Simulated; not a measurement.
# H_C (0) in a 54-atom cell of SiC (F-43m), part 2 of 2

Aim: the structure, spin and electronic states of H_C in SiC (F-43m) with charge 0. The model is a cell of 54 host atoms with 1 C taken out and 1 H put in.

Plane-wave PAW DFT, r2SCAN; relaxation and single points of a defect supercell.

So far: The starting structure; Geometry, r2SCAN.

**2. Geometry, r2SCAN (continued)**

Level of this step: plane-wave PAW DFT, r2SCAN; relaxation of all atoms of a defect supercell.

The steps of the relaxation:

```
step  energy less that of the first step (eV)  largest force component (eV/Å)
   1                                   0.0000                          1.8917
   2                                  -1.2396                          1.0810
   3                                  -1.7608                          0.5564
   4                                  -1.9693                          0.6686
   5                                  -2.1475                          1.0555
   6                                  -2.2739                          0.8308
   7                                  -2.4306                          0.6048
   8                                  -2.5497                          0.4642
   9                                  -2.5868                          0.5273
  10                                  -2.6560                          0.1220
  11                                  -2.6566                          0.1244
  12                                  -2.6607                          0.0303
  13                                  -2.6609                          0.0166
```

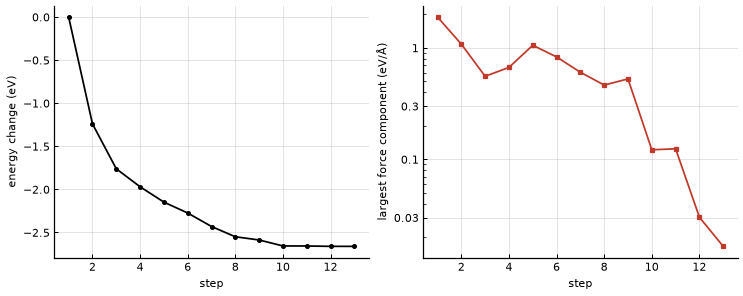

Energy and largest force along the relaxation.

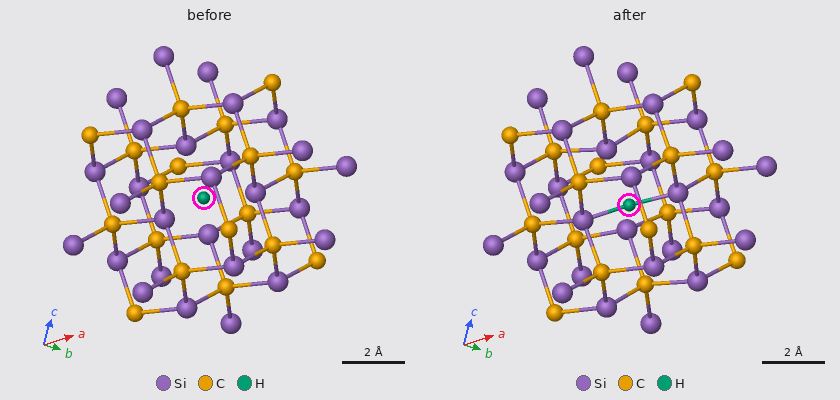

Before and after: the atoms that start within 5 Å of the centre. H28, which moves most, is ringed if it is among them.

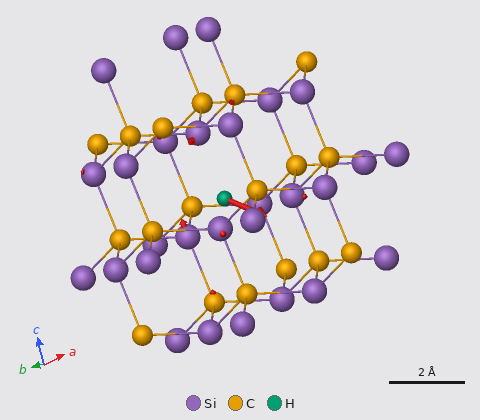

Displacements in the relaxation from the typed sites near the centre, exaggerated, the mean shift taken out; the longest in the cell stands for 0.97 Å.

The atoms that moved most (Å, from the sites as typed, ahead of the random displacement, the mean shift of all atoms taken out):

| atom | dx | dy | dz | length |
| --- | --- | --- | --- | --- |
| H28 | -0.967 | 0.000 | -0.001 | 0.967 |
| Si33 | 0.090 | 0.106 | -0.105 | 0.174 |
| Si29 | 0.089 | -0.105 | 0.106 | 0.174 |
| Si27 | -0.083 | -0.046 | -0.047 | 0.106 |
| Si45 | -0.082 | 0.046 | 0.047 | 0.105 |
| C32 | 0.027 | 0.062 | -0.062 | 0.092 |
| C24 | 0.027 | -0.062 | 0.062 | 0.092 |
| Si17 | 0.060 | -0.015 | -0.015 | 0.064 |

The largest force component ends at 0.0166 eV/Å, within the tolerance of 0.02 eV/Å. The energy fell by 2.66 eV, counted from the randomly displaced start.

Neighbours of H28 at the end:

```csv
atom,distance (Å)
Si27,1.618
Si45,1.619
C22,2.526
C40,2.527
C26,2.527
C44,2.529
Si29,2.556
Si33,2.558
```

**3. Single point on the relaxed structure**

This run also reports how far each state near the gap is spread, and the spin density at the nuclei.

q0_M1.point/input.yaml

```yaml
crystal:
  checkpoint: "../q0_M1.relax.run"
  host: checkpoint
basis:
  ecutwfc: 500
  xc_grid: 2
hamiltonian:
  xc: r2scan
kpoints:
  mp_grid: { grid: [2, 2, 2], shift: [0.5, 0.5, 0.5] }
magnetization:
  spin_polarized: true
  initial_magnetization: 1
  spin_locking: { lock_magnetization: hard }
scf:
  occupations: { method: fixed }
  max_iter: 80
output:
  forces: true
  eigenvalues: true
  charged_corrections:
    epsilon: 7.01
    static_epsilon: 10.34
    defect_position: [0.416667, 0.416667, 0.416667]
  eigenstates: { localisation: true }
  populations: true
  efg: {}
checkpoint:
  read: "../q0_M1.relax.run"
  write: "../q0_M1.point.run"
  compress: false
  write_wavefunctions: false
  write_every: 100000
```

On the command line:

```console
dft run input.yaml --threads 4 --pin off --max-ram 7536MiB --backend cpu --events-out ev --progress --plain --runs-dir out
```

Numbers of over 12 decimals in the logs are rounded to 6 here.

Output:

```text
[...]
crystal.checkpoint: the structure is that of <dir>, a `relax` run, at its step 13: its result, under r2scan at a charge of 0 e; 54 atoms read, 0 with a starting moment; crystal.structure_sha256 for this input is
[...]
Crystal: 54 atoms, lattice volume = 558.130 Å³
Basis set: ecut = 500 eV, 14163 PW (Γ), exchange–correlation on 144×144×144 points (8 copies of the dense FFT grid, shifted against one another)
Bands: 161, of which v1, the nominal top of the filled ones, is band 107 counted from 1 (106 counted from 0)
Symmetry: 1 space group operations
[...]
k-points: 4 of 8 (time reversal used)
[...]
Stability of the state it starts from, as read at its close in the collinear treatment: not read, because the mixer in use, unlike msr1, does not test its closes by its own steps (another_mixer); its run was given moments
Starting moments: Σ|m| = 1 μB on 54 of 54 sites; this step starts from the density that it was given
[...]
SCF iter   1: F=—  HF=-23825.319819 eV  |F-HF|=—  |Δ(HF+E_count)|=         —  Δρ=4.17e-7 (↑4.17e-7 ↓4.11e-7)  dr2=2.53e-9  dr2_τ=1.85e-11  dr2_m=2.92e-12  M=1.000 μB ∫|m|=1.118 μB  β_m=1.20  ethr=3.76e-12  ⟨swp⟩=3.2  Hψ=3020  notcnv=0
[...]
SCF iter   2: F=-23825.319819 eV  HF=-23825.319819 eV  |F-HF|=1.07e-9  |Δ(HF+E_count)|=  8.44e-10  Δρ=3.12e-7 (↑3.12e-7 ↓3.12e-7)  dr2=1.43e-9  dr2_τ=1.02e-11  dr2_m=3.47e-13  M=1.000 μB ∫|m|=1.118 μB  ethr=1.19e-12  ⟨swp⟩=2.0  Hψ=1964  notcnv=0
SCF 1 converged in 2 iterations: F = -23825.319819 eV  dr2 = 1.43e-9
[...]
this state was not tested for a lower state beside it, because the mixer in use, unlike msr1, does not test its closes by its own steps (another_mixer; see scf.mixing.algorithm and scf.lower_state_search)
SCF converged after 2 iterations
Magnetization: 1.0000 μB (107.0000 up, 106.0000 down)
Absolute magnetization: 1.1206 μB (∫|ρ↑−ρ↓|, with the PAW one-centre terms)
[...]
Per-site moments (μB) at R_I (Å): [(0.000135962, 0.777872), (0.000234457, 0.774875), (0.0033539, 0.771799), [... 51 left out ...]
Free energy (F): -23825.319819 eV
[...]
Internal energy: -23825.319819 eV  (E = F + TS)
E sigma→0 (E₀):  -23825.319819 eV
Fermi energy:    11.008525 (↑ 11.008525, ↓ 9.802340) eV
[...]
--- Forces (eV/Å), atoms counted from 1 ---
  atom   1  Si     0.00248822    -0.00083460    -0.00285244
  atom   2  C      0.00015432     0.00128214    -0.00103761
  [... 7 atoms left out ...]
  atom  10  C     -0.00017644    -0.00562360    -0.00403293
  [... 13 atoms left out ...]
  atom  24  C     -0.00388923     0.00140495    -0.00121121
  [... 2 atoms left out ...]
  atom  27  Si    -0.00696199    -0.01290691    -0.01254410
  atom  28  H     -0.01661295     0.00126850     0.00683632
  atom  29  Si     0.01486042     0.00422556     0.00514241
  atom  30  C      0.00490013     0.00793082    -0.00113117
  [... 1 atom left out ...]
  atom  32  C     -0.00095706    -0.00232387     0.00242567
  atom  33  Si     0.00249720     0.00173688     0.00443934
  [... 11 atoms left out ...]
  atom  45  Si    -0.00080362     0.01021054     0.00598134
  atom  46  C     -0.00215381     0.00349891     0.00590403
  [... 8 atoms left out ...]
  max |Σ_I F_I| component: 2.94e-3 eV/Å
--- PAW observables at the nuclei: V_zz in 10²¹ V/m², potentials from the cell's mean, atoms counted from 1 ---
  [... 18 lines on atoms farther from the defect left out ...]
  atom  10  C  V_zz =    +0.462758   η = 0.6402   by run symmetry: allowed
            electrostatic potential = -418.291962 V   contact ρ = 864.772002 e/Å³   contact ρ_s (e/Å³): all electrons +0.283719, valence +0.298794
  [... 26 lines on atoms farther from the defect left out ...]
  atom  24  C  V_zz =    +1.469315   η = 0.1120   by run symmetry: allowed
[...]
atom  27  Si V_zz =    +2.702808   η = 0.1992   by run symmetry: allowed
[...]
atom  28  H  V_zz =    +1.479045   η = 0.0028   by run symmetry: allowed
[...]
atom  29  Si V_zz =    -2.478733   η = 0.4529   by run symmetry: allowed
[...]
atom  30  C  V_zz =    -0.161731   η = 0.4414   by run symmetry: allowed
[...]
atom  32  C  V_zz =    +1.468297   η = 0.1138   by run symmetry: allowed
[...]
atom  33  Si V_zz =    -2.483008   η = 0.4453   by run symmetry: allowed
[...]
atom  45  Si V_zz =    +2.665752   η = 0.2150   by run symmetry: allowed
[...]
atom  46  C  V_zz =    +0.459134   η = 0.6225   by run symmetry: allowed
[...]
--- Band table (eV; the first three rows and the last of 8) ---
[...]
[... further k-points left out ...]
--- Löwdin populations: 54 sites ---
  site symbol       q [e]    m [muB]
     0     Si      2.8969     0.0006
     1      C      5.0203     0.0007
  [... 7 atoms left out ...]
     9      C      5.0052     0.0348
  [... 13 atoms left out ...]
    23      C      4.9676    -0.0006
  [... 2 atoms left out ...]
    26     Si      3.1061     0.3205
    27      H      1.1479    -0.0271
    28     Si      3.2425     0.0389
    29      C      5.0118     0.0167
  [... 1 atom left out ...]
    31      C      4.9675    -0.0006
    32     Si      3.2427     0.0389
  [... 11 atoms left out ...]
    44     Si      3.1078     0.3185
    45      C      5.0053     0.0353
  [... 8 atoms left out ...]
  spilling = 0.010461 (of n_electrons = 213.000000)
```

Wall time 52 s (4 threads of Arm Neoverse V1, shared host); peak memory 2.7 GiB.

States next to the filling edge at the first k-point, on the run's own zero (eigenstates.tsv). The participation number counts the atoms that a state is spread over, of 54; bands count from 0.

```
spin  band  energy (eV)  occupation  participation  largest share on  share
down   100        8.424        1.00           35.0               C54   0.05
down   101        8.510        1.00           37.6               C54   0.05
down   102        8.547        1.00           35.3               C54   0.05
down   103        8.978        1.00           34.2               C18   0.05
down   104        8.991        1.00           34.0               C18   0.05
down   105        9.802        1.00           13.6              Si29   0.14
down   106       11.837        0.00           23.6              Si27   0.12
down   107       12.102        0.00           45.5              Si45   0.05
down   108       12.177        0.00           48.7              Si33   0.03
down   109       12.285        0.00           45.3              Si27   0.05
down   110       12.565        0.00           16.3              Si29   0.15
  up   101        8.499        1.00           37.7               C54   0.05
  up   102        8.529        1.00           35.2               C54   0.05
  up   103        8.961        1.00           33.8               C18   0.05
  up   104        8.981        1.00           33.8               C18   0.05
  up   105        9.696        1.00           14.7               H28   0.14
  up   106       11.008        1.00           12.2              Si27   0.16
  up   107       11.989        0.00           46.9              Si29   0.05
  up   108       12.122        0.00           45.4              Si33   0.05
  up   109       12.198        0.00           49.8              Si27   0.03
  up   110       12.368        0.00           16.4              Si29   0.14
  up   111       12.763        0.00           44.9              Si33   0.05
```

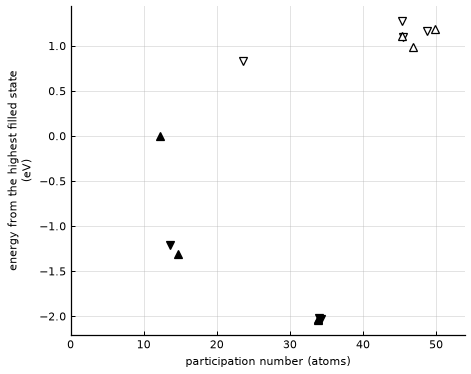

States next to the filling edge at the first k-point: energy against spread. Filled marks are occupied, open marks empty; triangles up and down are the spins.

Under r2SCAN at the first k-point of a 2×2×2 shifted mesh, the highest filled state is spin up, spread over 12 of 54 atoms, and the lowest empty one, 0.83 eV above it, is spin down, spread over 24 of 54 atoms.

Valence electrons by atom (Löwdin), nearest atoms first, with the excess over far atoms of the same element, which can also hold differences between inequivalent host sites (the log counts sites from 0):

```
atom  distance from the centre (Å)  electrons  excess
 H28                          0.97      1.148       -
Si33                          1.82      3.243   0.347
Si29                          1.82      3.243   0.347
Si45                          1.99      3.108   0.212
Si27                          1.99      3.106   0.210
 C32                          2.99      4.968  -0.054
 C24                          2.99      4.968  -0.054
 C46                          3.08      5.005  -0.016
```

The largest moments in the atoms' spheres: Si27 0.04, Si45 0.04, C46 0.03, C10 0.03, H28 0.01, Si9 0.01 μB.

Contact couplings A = (2/3) μ0 ge μB gN μN ρs / (2S h), for each element's most abundant magnetic isotope:

```csv
atom,isotope,distance from the centre (Å),contact spin density (e/Å³),A (MHz)
Si27,29Si,1.99,2.26,-298.1
Si45,29Si,1.99,2.18,-287.5
H28,1H,0.97,-0.0877,-58.1
Si9,29Si,4.74,0.417,-54.9
C10,13C,3.08,0.284,47.3
C46,13C,3.08,0.274,45.6
Si29,29Si,1.82,0.257,-33.9
Si33,29Si,1.82,0.257,-33.8
Si7,29Si,4.74,0.148,-19.4
Si21,29Si,4.73,0.147,-19.4
```

From the caveats of place-levels on the r2SCAN run of this state at a 2×2×2 shifted mesh, each cut to its opening words:

- charge 0 (1 μB): flagged: stability check not made

**4. What came out**

```
charge                                                                 : 0
total moment                                                           : 1.00 μB, locked in the input
energy gained in the first finished relaxation of this state as set up : 2.66 eV, from the randomly displaced start
largest displacement from the ideal sites                              : 0.97 Å
neighbours of H28                                                      : Si 1.62, Si 1.62, C 2.53, C 2.53, C 2.53, C 2.53, Si 2.56, Si 2.56 Å
move of H28 off its site                                               : 0.97 Å
highest filled state at the first k-point                              : spin up, spread over 12 of 54 atoms
lowest empty state at the first k-point                                : 0.83 eV above it, spin down, spread over 24 of 54 atoms
largest contact hyperfine coupling                                     : -298 MHz (29Si, Si27)
```

**Reading.** At charge 0 the cell relaxes by 2.66 eV from its start (a figure that depends in part on that start) in its first finished relaxation; after the last one (r2SCAN) atoms stand up to 0.97 Å from the ideal sites; at the first k-point the highest filled state is spread over 12 of 54 atoms and the lowest empty one lies 0.83 eV above it. place-levels (r2SCAN) holds charge 0 at 1 μB, and puts (+1/0) at 1.62 eV and (0/−1) at 1.97 eV (with band filling) above the valence top, with a gap of 1.71 eV. The energy fell by 2.661 eV from the randomly displaced start; against the sites as typed, H28 ends farthest off, by 0.97 Å, once the mean shift is taken out. H28 ends 0.97 Å from where it was put, so the defect's name tells the start alone. Limits: r2SCAN makes the gap too small and tends to spread out bound carriers.

[Logs are printed without paths, hosts, clocks, repeated set-up lines and the standing remarks that a program may print on its own settings, such as how far it seeks lower states.]

[Hosts, paths, dates, database ids (printed as entryN), source tags and the programs' standing remarks are cut or masked in the printed files.]

[A defect's name tells the site on which it was built; relaxed atoms can leave that site.]

[For some hosts the program warned that the k-mesh of the response run may be too coarse for force constants and the static dielectric constant; such warnings are not shown here.]
